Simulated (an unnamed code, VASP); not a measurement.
## HfO2 in two plane-wave programs

Wanted: the spread between two codes on one cell, functional and k mesh.

Main program and level: unnamed code; plane waves, with VASP 6.6.1 beside it; single point at PBEsol.

**1. Starting point**

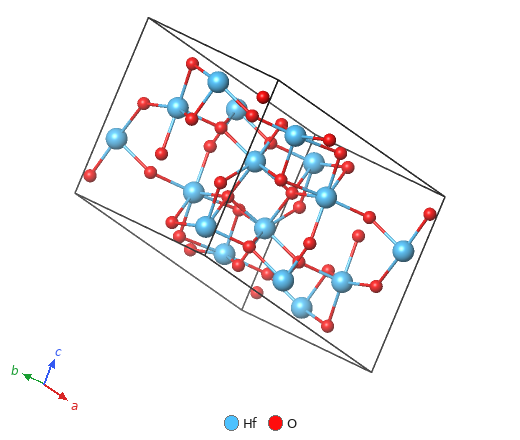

The starting structure, seen slightly off an axis (hafnium blue, oxygen red). Bonds to atoms that aren't drawn are left out. Some periodic images of atoms are drawn too.

The cell holds 48 atoms: 16 Hf and 32 O. Its edges and angles: a = 9.163 Å, b = 8.165 Å, c = 9.163 Å, α = 110.8°, β = 113.9°, γ = 108.2°. It derives from HfO2.

**2. VASP: single point, PBEsol**

A single point gives forces, pressure and levels at one fixed geometry, so differences don't come from the geometry; what else differs is listed under the comparison.

Lines of VASP's logs that name or quote its potential files are left out.

Contents of INCAR:

```
SYSTEM = HfO2
PREC = Normal
ENCUT = 400
EDIFF = 1E-05
NELM = 120
ISMEAR = 0
SIGMA = 0.05
LREAL = Auto
ALGO = Fast
GGA = PS
NBANDS = 168
LASPH = .TRUE.
LORBIT = 11
LWAVE = .FALSE.
LCHARG = .FALSE.
KPAR = 4
NCORE = 2
```

Contents of POSCAR:

```
HfO2
1.0
   -5.7883325418      5.0004403175      5.0453562970
    4.0840569588     -5.0004403175      4.9984516336
    5.7883325418      5.0004403175     -5.0453562970
Hf O
16 32
Direct
    0.5818768186      0.4923264218      0.3670382721
    0.0818768186      0.9923264218      0.3670382721
    0.0818768186      0.4923264218      0.8670382720
    0.5818768186      0.9923264218      0.8670382720
    0.8747118503      0.7576735782      0.8395503968
    0.3747118503      0.2576735782      0.8395503968
    0.3747118503      0.7576735782      0.3395503968
    0.8747118503      0.2576735782      0.3395503968
    0.4181231815      0.5076735782      0.6329617280
    0.9181231815      0.0076735782      0.6329617280
    0.9181231814      0.5076735782      0.1329617279
    0.4181231815      0.0076735782      0.1329617279
    0.1252881498      0.2423264218      0.1604496033
    0.6252881498      0.7423264218      0.1604496033
    0.6252881498      0.2423264218      0.6604496033
    0.1252881498      0.7423264218      0.6604496032
    0.5048688139      0.4563200202      0.1176422929
    0.0048688139      0.9563200202      0.1176422929
    0.0048688139      0.4563200202      0.6176422929
    0.5048688139      0.9563200202      0.6176422929
    0.6613222727      0.7936799798      0.7985487937
    0.1613222727      0.2936799798      0.7985487937
    0.1613222727      0.7936799798      0.2985487937
    0.6613222727      0.2936799798      0.2985487937
    0.4951311861      0.5436799798      0.8823577071
    0.9951311861      0.0436799798      0.8823577071
    0.9951311861      0.5436799798      0.3823577071
    0.4951311861      0.0436799798      0.3823577071
    0.3386777273      0.2063200202      0.2014512063
    0.8386777273      0.7063200202      0.2014512063
    0.8386777273      0.2063200202      0.7014512063
    0.3386777273      0.7063200202      0.7014512063
    0.8616918761      0.7143103303      0.5947293404
    0.3616918761      0.2143103303      0.5947293404
    0.3616918761      0.7143103303      0.0947293404
    0.8616918761      0.2143103304      0.0947293404
    0.3804190100      0.5356896696      0.3973815458
    0.8804190100      0.0356896697      0.3973815458
    0.8804190100      0.5356896696      0.8973815458
    0.3804190100      0.0356896697      0.8973815458
    0.1383081239      0.2856896696      0.4052706597
    0.6383081239      0.7856896696      0.4052706597
    0.6383081239      0.2856896696      0.9052706596
    0.1383081239      0.7856896697      0.9052706597
    0.6195809900      0.4643103304      0.6026184543
    0.1195809900      0.9643103304      0.6026184543
    0.1195809900      0.4643103304      0.1026184543
    0.6195809900      0.9643103304      0.1026184543
```

Contents of KPOINTS:

```
Automatic mesh
0
Gamma
2 2 2
0 0 0
```

Potentials, in the order of the species: Hf and O (PBE family, release 64).

The run is started by

```bash
> mpirun -np 8 vasp_std
```

Numbers of over 12 decimals in the logs are rounded to 6 here.

Log:

```text
[banner, memory and clock lines left out]
running    8 mpi-ranks, on    1 nodes
[...]
|                                                                             |
|               ----> ADVICE to this user running VASP <----                  |
|                                                                             |
|     You enforced a specific xc type in the INCAR file but a different       |
|     [... a line on the potential file left out ...]
|     I HOPE YOU KNOW WHAT YOU ARE DOING!                                     |
|                                                                             |

 LDA part: xc-table for (Slater+PW92), standard interpolation
 POSCAR, INCAR and KPOINTS ok, starting setup
[...]
entering main loop
       N       E                     dE             d eps       ncg     rms          rms(c)
DAV:   1     0.123182255934E+04    0.12318E+04   -0.11671E+05  2016   0.117E+03
DAV:   2    -0.479966005891E+03   -0.17118E+04   -0.16489E+04  2488   0.292E+02
DAV:   3    -0.581690154238E+03   -0.10172E+03   -0.10105E+03  2480   0.761E+01
DAV:   4    -0.583193847449E+03   -0.15037E+01   -0.14990E+01  2448   0.958E+00
[...]
RMM:  15    -0.506838231455E+03   -0.43734E-04   -0.59118E-04  2493   0.483E-02    0.356E-02
RMM:  16    -0.506838203991E+03    0.27463E-04   -0.15442E-04  2436   0.262E-02    0.158E-02
RMM:  17    -0.506838204490E+03   -0.49868E-06   -0.24349E-05  1858   0.911E-03
   1 F= -.50683820E+03 E0= -.50683820E+03  d E =-.132397E-14
```

From OUTCAR (step 2):

```text
  Total       75.9093754     76.5522416     72.8597826     -0.0000000      0.0000000      7.1136869
  in kB      245.4863422    247.5653327    235.6241432     -0.0000000      0.0000000     23.0052345
  external PRESSURE =     242.8919394 kB  Pullay stress =       0.0000000 kB

 POSITION                                       TOTAL-FORCE (eV/Angst)
 -----------------------------------------------------------------------------------
      0.76713      2.28314      3.54481         0.627517      0.287442      0.337067
      5.70333     -2.71730      3.52135         0.627517      0.287442      0.337067
      6.55546      2.28314     -1.50055         0.627517      0.287442      0.337067
      5.70333      2.28314      3.52135         0.627517      0.287442      0.337067
      2.89086      4.78336      3.96460        -0.627517      0.287442     -0.337067
      3.74299      4.78336     -1.05731        -0.627517      0.287442     -0.337067
      2.89086     -0.21708      3.96460        -0.627517      0.287442     -0.337067
     -2.04534      4.78336      3.98805        -0.627517      0.287442     -0.337067
      3.31692      2.71730      1.45364        -0.627517     -0.287442     -0.337067
     -1.61927      7.71774      1.47710        -0.627517     -0.287442     -0.337067
     -2.47141      2.71730      6.49900        -0.627517     -0.287442     -0.337067
     -1.61927      2.71730      1.47710        -0.627517     -0.287442     -0.337067
      1.19320      0.21708      1.03385         0.627517     -0.287442      0.337067
      0.34106      0.21708      6.05576         0.627517     -0.287442      0.337067
[...]
-----------------------------------------------------------------------------------
    total drift:                               -0.000005     -0.000004      0.000004

  FREE ENERGIE OF THE ION-ELECTRON SYSTEM (eV)
  ---------------------------------------------------
  free  energy   TOTEN  =      -506.8382044901 eV

  energy  without entropy=     -506.8382044901  energy(sigma->0) =     -506.83820449

[... 1 further part left out ...]
```

The run ends at a pressure of 24.29 GPa, with forces up to 0.77 eV/Å.

**3. The unnamed code: single point, PBEsol**

The unnamed code runs on its default PAW (the set named soft_2) files.

The same cell, functional, mesh and smearing now go to the unnamed code, which takes its cutoff from its data sets.

Contents of input.yaml:

```yaml
crystal:
  lattice:
    - [-5.7883325418, 5.0004403175, 5.045356297]
    - [4.0840569588, -5.0004403175, 4.9984516336]
    - [5.7883325418, 5.0004403175, -5.045356297]
  atoms:
    - { symbol: Hf, position: [0.5818768186, 0.4923264218, 0.3670382721] }
    - { symbol: Hf, position: [0.0818768186, 0.9923264218, 0.3670382721] }
    - { symbol: Hf, position: [0.0818768186, 0.4923264218, 0.867038272] }
    - { symbol: Hf, position: [0.5818768186, 0.9923264218, 0.867038272] }
    - { symbol: Hf, position: [0.8747118503, 0.7576735782, 0.8395503968] }
    - { symbol: Hf, position: [0.3747118503, 0.2576735782, 0.8395503968] }
    - { symbol: Hf, position: [0.3747118503, 0.7576735782, 0.3395503968] }
    - { symbol: Hf, position: [0.8747118503, 0.2576735782, 0.3395503968] }
    - { symbol: Hf, position: [0.4181231815, 0.5076735782, 0.632961728] }
    - { symbol: Hf, position: [0.9181231815, 0.0076735782, 0.632961728] }
    - { symbol: Hf, position: [0.9181231814, 0.5076735782, 0.1329617279] }
    - { symbol: Hf, position: [0.4181231815, 0.0076735782, 0.1329617279] }
    - { symbol: Hf, position: [0.1252881498, 0.2423264218, 0.1604496033] }
    - { symbol: Hf, position: [0.6252881498, 0.7423264218, 0.1604496033] }
    - { symbol: Hf, position: [0.6252881498, 0.2423264218, 0.6604496033] }
    - { symbol: Hf, position: [0.1252881498, 0.7423264218, 0.6604496032] }
    - { symbol: O, position: [0.5048688139, 0.4563200202, 0.1176422929] }
    - { symbol: O, position: [0.0048688139, 0.9563200202, 0.1176422929] }
    - { symbol: O, position: [0.0048688139, 0.4563200202, 0.6176422929] }
    - { symbol: O, position: [0.5048688139, 0.9563200202, 0.6176422929] }
    - { symbol: O, position: [0.6613222727, 0.7936799798, 0.7985487937] }
    - { symbol: O, position: [0.1613222727, 0.2936799798, 0.7985487937] }
    - { symbol: O, position: [0.1613222727, 0.7936799798, 0.2985487937] }
    - { symbol: O, position: [0.6613222727, 0.2936799798, 0.2985487937] }
    - { symbol: O, position: [0.4951311861, 0.5436799798, 0.8823577071] }
    - { symbol: O, position: [0.9951311861, 0.0436799798, 0.8823577071] }
    - { symbol: O, position: [0.9951311861, 0.5436799798, 0.3823577071] }
    - { symbol: O, position: [0.4951311861, 0.0436799798, 0.3823577071] }
    - { symbol: O, position: [0.3386777273, 0.2063200202, 0.2014512063] }
    - { symbol: O, position: [0.8386777273, 0.7063200202, 0.2014512063] }
    - { symbol: O, position: [0.8386777273, 0.2063200202, 0.7014512063] }
    - { symbol: O, position: [0.3386777273, 0.7063200202, 0.7014512063] }
    - { symbol: O, position: [0.8616918761, 0.7143103303, 0.5947293404] }
    - { symbol: O, position: [0.3616918761, 0.2143103303, 0.5947293404] }
    - { symbol: O, position: [0.3616918761, 0.7143103303, 0.0947293404] }
    - { symbol: O, position: [0.8616918761, 0.2143103304, 0.0947293404] }
    - { symbol: O, position: [0.38041901, 0.5356896696, 0.3973815458] }
    - { symbol: O, position: [0.88041901, 0.0356896697, 0.3973815458] }
    - { symbol: O, position: [0.88041901, 0.5356896696, 0.8973815458] }
    - { symbol: O, position: [0.38041901, 0.0356896697, 0.8973815458] }
    - { symbol: O, position: [0.1383081239, 0.2856896696, 0.4052706597] }
    - { symbol: O, position: [0.6383081239, 0.7856896696, 0.4052706597] }
    - { symbol: O, position: [0.6383081239, 0.2856896696, 0.9052706596] }
    - { symbol: O, position: [0.1383081239, 0.7856896697, 0.9052706597] }
    - { symbol: O, position: [0.61958099, 0.4643103304, 0.6026184543] }
    - { symbol: O, position: [0.11958099, 0.9643103304, 0.6026184543] }
    - { symbol: O, position: [0.11958099, 0.4643103304, 0.1026184543] }
    - { symbol: O, position: [0.61958099, 0.9643103304, 0.1026184543] }
hamiltonian:
  xc: pbesol
  pseudopotentials: { kind: paw }
kpoints:
  mp_grid: { grid: [2, 2, 2] }
scf:
  occupations: { method: gaussian, width: 0.05 }
  n_extra_bands: 16
output:
  forces: true
  stress: true
  eigenvalues: true
  write_density: true
  write_potential: true
  elf: true
  volumetric_format: npy
```

The run is started by

```bash
> dft run input.yaml --threads 4 --pin off --max-ram 18432MiB --backend cpu --events-out ev --progress --plain --runs-dir out
```

Log:

```text
scf.n_extra_bands = 16 over 304 filled bands (N_el = 608.0): the run solves 320 bands
Engine: dft, aarch64-unknown-linux-gnu
Pseudopotentials: kind: paw
Pseudopotential: Hf, paw, valence charge 26, recommended cutoff 420 eV (normal), Hf.paw
Pseudopotential: O, paw, valence charge 6, recommended cutoff 420 eV (normal), O.paw
Functional definition: PBEsol
  exchange = pbesol_x
  correlation = pbesol_c
Crystal: 48 atoms, lattice volume = 495.426 Å³
Basis set: ecut = 420 eV, 9693 PW (Γ), exchange–correlation on 128×120×128 points (8 copies of the dense FFT grid, shifted against one another)
Bands: 320, of which v1, the nominal top of the filled ones, is band 304 counted from 1 (303 counted from 0)
Symmetry: 16 space group operations
Space group: P21/c (ITA 14), of the structure as read, at distance tolerance 7.9e-5 Å
k-points: 6 of 8
Non-local potential: Hf, projectors of the file, l = 0: 3, l = 1: 2, l = 2: 2, l = 3: 3
Non-local potential: O, projectors of the file, l = 0: 2, l = 1: 2, l = 2: 1
PAW form: soft (Blöchl's): semilocal exchange-correlation on the pseudo side does not see the compensation charge
PAW frozen core: Hf, regenerated for the run's functional, and the local potential with it (the file was generated under x = pbe(κ = 0.804, μ = 0.219515), c = pbe(β = 0.066725))
PAW frozen core: O, regenerated for the run's functional, and the local potential with it (the file was generated under x = pbe(κ = 0.804, μ = 0.219515), c = pbe(β = 0.066725))
PAW one-centre angular grid: Hf, 590 points (default); XC on 64 Gauss nodes
PAW one-centre angular grid: O, 110 points (default); XC on 64 Gauss nodes
Initial density: superposition of atomic densities (neutral atoms: chi_scale 0, normalization atom), corrected by the library's trained network
Initial wavefunctions: pseudopotential atomic-orbital guess
Functional: x = pbesol(κ = 0.804, μ = 0.123457), c = pbesol(β = 0.046)
SCF iter   1: F=—  HF=-267600.113885 eV  |F-HF|=—  |Δ(HF+E_count)|=         —  Δρ=1.91e-2  dr2=1.39e0  ethr=1.77e-3  ⟨swp⟩=5.2  Hψ=6494  notcnv=0
preconditioner: auto → Resta (q_TF=auto, 2.823 Å⁻¹)  ε∞=6.8  [insulator: Δε(μ)=4.035 eV  Ē_g=16.565 eV  σ=0.050 eV  W_gap=1.00  n_scr=190 (ndim 8)  ℏωp=40.0 eV  f_vac=0.063  D(μ)=0.00/eV (n_scr^D=0)  ε∞_Penn≈6.8]
SCF iter   2: F=—  HF=-267599.740533 eV  |F-HF|=—  |Δ(HF+E_count)|=   3.73e-1  Δρ=2.85e-3  dr2=1.78e-2  ethr=2.28e-4  ⟨swp⟩=2.0  Hψ=3875  notcnv=0  defer=56
SCF iter   3: F=—  HF=-267599.743789 eV  |F-HF|=—  |Δ(HF+E_count)|=   3.26e-3  Δρ=1.58e-3  dr2=6.16e-3  ethr=2.94e-6  ⟨swp⟩=2.0  Hψ=2684  notcnv=0  defer=56
SCF iter   4: F=—  HF=-267599.745780 eV  |F-HF|=—  |Δ(HF+E_count)|=   1.99e-3  Δρ=5.88e-4  dr2=1.14e-3  ethr=1.01e-6  ⟨swp⟩=2.0  Hψ=3680  notcnv=0  defer=56
SCF iter   5: F=—  HF=-267599.745354 eV  |F-HF|=—  |Δ(HF+E_count)|=   4.26e-4  Δρ=1.57e-4  dr2=9.38e-5  ethr=1.87e-7  ⟨swp⟩=2.0  Hψ=3309  notcnv=0  defer=56
SCF iter   6: F=—  HF=-267599.746263 eV  |F-HF|=—  |Δ(HF+E_count)|=   9.09e-4  Δρ=4.06e-5  dr2=8.48e-6  ethr=1.54e-8  ⟨swp⟩=2.0  Hψ=3676  notcnv=0  defer=56
SCF iter   7: F=—  HF=-267599.746266 eV  |F-HF|=—  |Δ(HF+E_count)|=   2.35e-6  Δρ=3.29e-5  dr2=4.05e-6  ethr=1.39e-9  ⟨swp⟩=2.0  Hψ=3688  notcnv=0  defer=56
SCF iter   8: F=—  HF=-267599.746265 eV  |F-HF|=—  |Δ(HF+E_count)|=   4.99e-7  Δρ=6.28e-6  dr2=1.76e-7  ethr=6.67e-10  ⟨swp⟩=2.0  Hψ=3304  notcnv=0  defer=56
SCF iter   9: F=-267599.746265 eV  HF=-267599.746265 eV  |F-HF|=3.84e-9  |Δ(HF+E_count)|=   6.32e-8  Δρ=1.85e-6  dr2=1.95e-8  ethr=1.64e-11  ⟨swp⟩=14.3  Hψ=15847  notcnv=0
SCF 1 converged in 9 iterations: F = -267599.746265 eV  dr2 = 1.95e-8
  greatest PAW one-centre occupation: 0.999 electrons in one spin orbital (limit 2), on the Hf atom at site 7 (counted from 0), in its partial waves of l = 3
SCF converged after 9 iterations
Free energy (F): -267599.746265 eV
Harris-Foulkes:  -267599.746265 eV  (|F-HF|=3.84e-9)
Internal energy: -267599.746265 eV  (E = F + TS)
E sigma→0 (E₀):  -267599.746265 eV
Fermi energy:    18.243543 eV
--- Per-component energies (eV) ---
  E_band       = 1425.313779
  E_kinetic    = 12521.864252
  E_local      = -93578.958547  (includes V_loc(G=0)·N_el)
  E_nonlocal   = -18218.824454
  E_hartree    = 43251.541414
  E_xc         = -7144.483366
  E_vxc        = -7314.223969  (∫ρ·V_xc dr)
  E_paw        = -113835.081774  (= ΣΔE_a)
  E_vpaw       = 21512.273344  (= ΣTr[D̂ρ^β])
  E_aug_tail   = 0.080044  (compensation charges beyond the density's cutoff)
  E_ewald      = -90617.030513
  E_core_change = 21.146678  (= ΣΔE_core)
  E_smearing   = -0.000000  (= −TS)
  E_closure    = -0.000000  (closes the sum)
  Σ components = -267599.746265   (vs F -267599.746265, Δ=0.00e0)
--- Forces (eV/Å), atoms counted from 1 ---
  atom   1  Hf     0.58281194     0.24569305     0.42769943
  atom   2  Hf     0.58281194     0.24569305     0.42769943
  atom   3  Hf     0.58281194     0.24569305     0.42769943
  atom   4  Hf     0.58281194     0.24569305     0.42769943
  atom   5  Hf    -0.58281194     0.24569305    -0.42769943
  atom   6  Hf    -0.58281194     0.24569305    -0.42769943
  atom   7  Hf    -0.58281194     0.24569305    -0.42769943
  atom   8  Hf    -0.58281194     0.24569305    -0.42769943
  atom   9  Hf    -0.58281194    -0.24569305    -0.42769943
  atom  10  Hf    -0.58281194    -0.24569305    -0.42769943
  atom  11  Hf    -0.58281194    -0.24569305    -0.42769943
  atom  12  Hf    -0.58281194    -0.24569305    -0.42769943
  atom  13  Hf     0.58281194    -0.24569305     0.42769943
  atom  14  Hf     0.58281194    -0.24569305     0.42769943
  atom  15  Hf     0.58281194    -0.24569305     0.42769943
  atom  16  Hf     0.58281194    -0.24569305     0.42769943
  atom  17  O     -0.12078296     0.00442069    -0.42838431
  atom  18  O     -0.12078296     0.00442069    -0.42838431
  atom  19  O     -0.12078296     0.00442069    -0.42838431
  atom  20  O     -0.12078296     0.00442069    -0.42838431
  atom  21  O      0.12078296     0.00442069     0.42838431
  atom  22  O      0.12078296     0.00442069     0.42838431
  atom  23  O      0.12078296     0.00442069     0.42838431
  atom  24  O      0.12078296     0.00442069     0.42838431
[...]
atom  41  O      0.47052065    -0.03230342    -0.05001756
  atom  42  O      0.47052065    -0.03230342    -0.05001756
  atom  43  O      0.47052065    -0.03230342    -0.05001756
  atom  44  O      0.47052065    -0.03230342    -0.05001756
  atom  45  O     -0.47052065    -0.03230342     0.05001756
  atom  46  O     -0.47052065    -0.03230342     0.05001756
  atom  47  O     -0.47052065    -0.03230342     0.05001756
  atom  48  O     -0.47052065    -0.03230342     0.05001756
  max |Σ_I F_I| component: 6.80e-16 eV/Å
--- Stress (GPa, compression-positive) ---
       31.839321      -0.000000       2.272925
       -0.000000      32.026577      -0.000000
        2.272925      -0.000000      31.417122
  P = ⅓ Tr σ = 31.7610 GPa (317.610 kbar)
--- Band table (eV; the first three rows and the last of 6) ---
  k-point 0: bands = [... 300 lower, 15.5978, 15.6891, 16.0417, 16.1216, 20.7673, 20.7673, 20.9368, 21.1572, ... 12 higher]
  k-point 1: bands = [... 300 lower, 15.7206, 15.7206, 15.7806, 15.7806, 20.8696, 20.8696, 20.9220, 20.9220, ... 12 higher]
  k-point 2: bands = [... 300 lower, 15.7330, 15.7330, 15.9951, 15.9951, 20.6712, 20.6712, 21.1646, 21.1646, ... 12 higher]
  k-point 5: bands = [... 300 lower, 15.7246, 15.7246, 15.7283, 16.0135, 20.3655, 20.8916, 20.8916, 21.2163, ... 12 higher]
```

Elapsed: 32 s, on 4 threads of Arm Neoverse V2, shared host; peak memory 3.4 GiB.

The run ends at a pressure of 31.76 GPa, with forces up to 0.76 eV/Å.

**4. Side by side**

Known differences besides the PAW data sets themselves: the data sets hold 608 valence electrons in the unnamed code (default PAW (the set named soft_2) files) and 256 in VASP; the cutoff is 420 eV in the unnamed code and 400 eV in VASP (PREC = Normal, projectors in real space); the unnamed code makes its cores anew for this functional, VASP keeps those of its PBE data sets. Total energies have different zeros and are not compared.

Compared:

| quantity | unnamed code | VASP | difference |
| --- | --- | --- | --- |
| pressure (GPa) | 31.76 | 24.29 | +7.47 |
| gap on the k mesh (eV) | 4.244 | 4.215 | +0.029 |

Forces on 10 of the 48 atoms, picked by the larger force of the two programs (eV/Å; atoms numbered as in POSCAR):

| atom | unnamed code x, y, z | VASP x, y, z |
| --- | --- | --- |
| Hf1 | 0.583, 0.246, 0.428 | 0.628, 0.287, 0.337 |
| Hf2 | 0.583, 0.246, 0.428 | 0.628, 0.287, 0.337 |
| Hf3 | 0.583, 0.246, 0.428 | 0.628, 0.287, 0.337 |
| Hf4 | 0.583, 0.246, 0.428 | 0.628, 0.287, 0.337 |
| Hf5 | -0.583, 0.246, -0.428 | -0.628, 0.287, -0.337 |
| Hf6 | -0.583, 0.246, -0.428 | -0.628, 0.287, -0.337 |
| Hf7 | -0.583, 0.246, -0.428 | -0.628, 0.287, -0.337 |
| Hf8 | -0.583, 0.246, -0.428 | -0.628, 0.287, -0.337 |
| Hf9 | -0.583, -0.246, -0.428 | -0.628, -0.287, -0.337 |
| Hf10 | -0.583, -0.246, -0.428 | -0.628, -0.287, -0.337 |

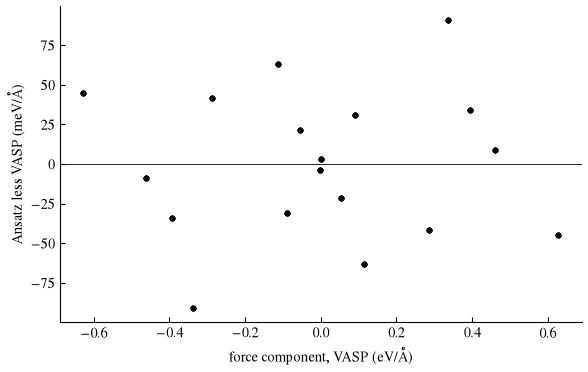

Difference of the force components against their size.

The forces differ by 45 meV/Å r.m.s., which is 13.8 % of the r.m.s. force of 0.33 eV/Å (both taken over all components). The unnamed code's pressure holds a Pulay correction of 0.90 GPa; VASP's holds none.

**5. Looking for the cause**

The difference is large enough to ask for its cause, so further runs change the set-up of one program at a time, as the table lists.

| run | r.m.s. force difference (% of the r.m.s. force) |
| --- | --- |
| as above | 14 |
| cores kept as stored, as VASP does, whose cores stay as stored | 14 |
| unnamed code's larger PAW set (cutoff 900 eV) | 14 |
| norm-conserving potentials (cutoff 1143 eV) | 22 |

Wall times of the further runs, in the table's order: the unnamed code 23 s, the unnamed code 84 s and the unnamed code 60 s, on 4 threads of Arm Neoverse V2, shared host.

**6. What came out**

- r.m.s. force difference (single point, PBEsol): 14 % of the r.m.s. force
- difference in pressure (single point, PBEsol): 7.5 GPa

In words: The difference in pressure is 7.5 GPa (single point, PBEsol), beyond the 1 GPa picked in this series as the mark of a large difference. Also far apart in the single point, PBEsol pair: the difference in pressure, 7.5 GPa. For single point, PBEsol: no further run halves the r.m.s. force difference; only the unnamed code's side was varied. How closely two codes agree says nothing of how well the functional describes the real material.

[Lines on the potential files, build, host, timing and source positions are cut from VASP's logs without a mark.]

[Logs are printed without paths, hosts, clocks, repeated set-up lines and the standing remarks that a program may print on its own settings, such as how far it seeks lower states.]

[Hosts, paths, dates, database ids (printed as entryN), source tags and the programs' standing remarks are cut or masked in the printed files.]
